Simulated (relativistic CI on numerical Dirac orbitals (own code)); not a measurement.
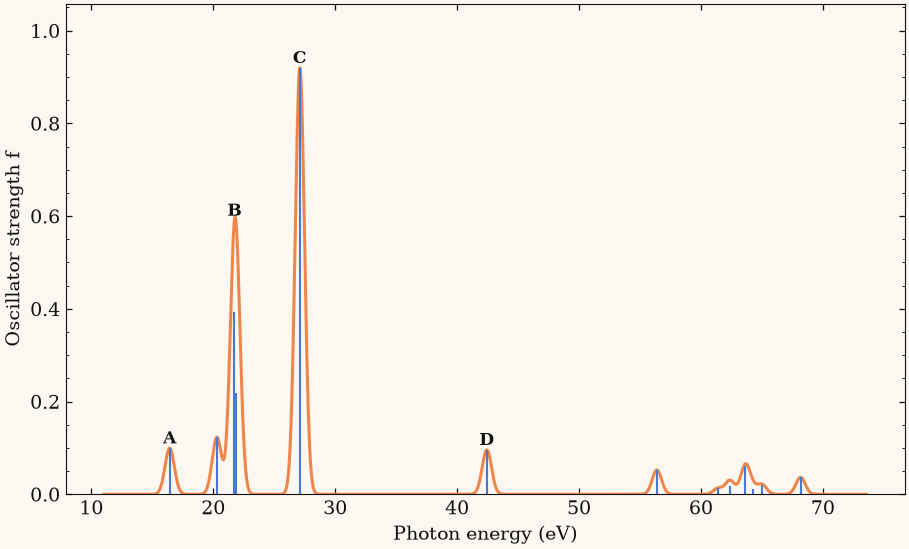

The plot shows absorption lines from the lowest level (oscillator strengths f) for Ar VI (Ar⁵⁺). The calculation used relativistic CI on Dirac orbitals, KLI exchange-only orbitals, Breit term, model QED, valence Slater integrals scaled by 0.8, configurations shifted onto measured levels (radial Dirac CI code). The envelope is a Gaussian of full width 0.9 eV, scaled to the tallest stick.

Question: Assign the lettered lines.

Answer: A: 3s 3p² ²D₃/₂ ← 3s² 3p ²P°₁/₂, 16.42 eV, f = 0.10; B: 3s 3p² ²P₁/₂ ← 3s² 3p ²P°₁/₂, 21.73 eV, f = 0.39; C: 3s² 3d ²D₃/₂ ← 3s² 3p ²P°₁/₂, 27.10 eV, f = 0.92; D: 3s² 4s ²S₁/₂ ← 3s² 3p ²P°₁/₂, 42.44 eV, f = 0.096. The strongest, C, lies in the extreme ultraviolet region.

Caveat: shifts are fitted to measured levels, configurations with none paired borrow a shift and can be misplaced by tens of thousands of cm⁻¹; one shift a configuration: terms inside it, and wavelengths, can be off by thousands of cm⁻¹; only a limited list of configurations is included, so lower levels can be missing; only lines among the lowest 276 of 380 levels are drawn.

The run behind this needed 1.3 s of wall time on one thread of Intel Xeon 6975P-C (Granite Rapids). The host was shared, so the time is rough.
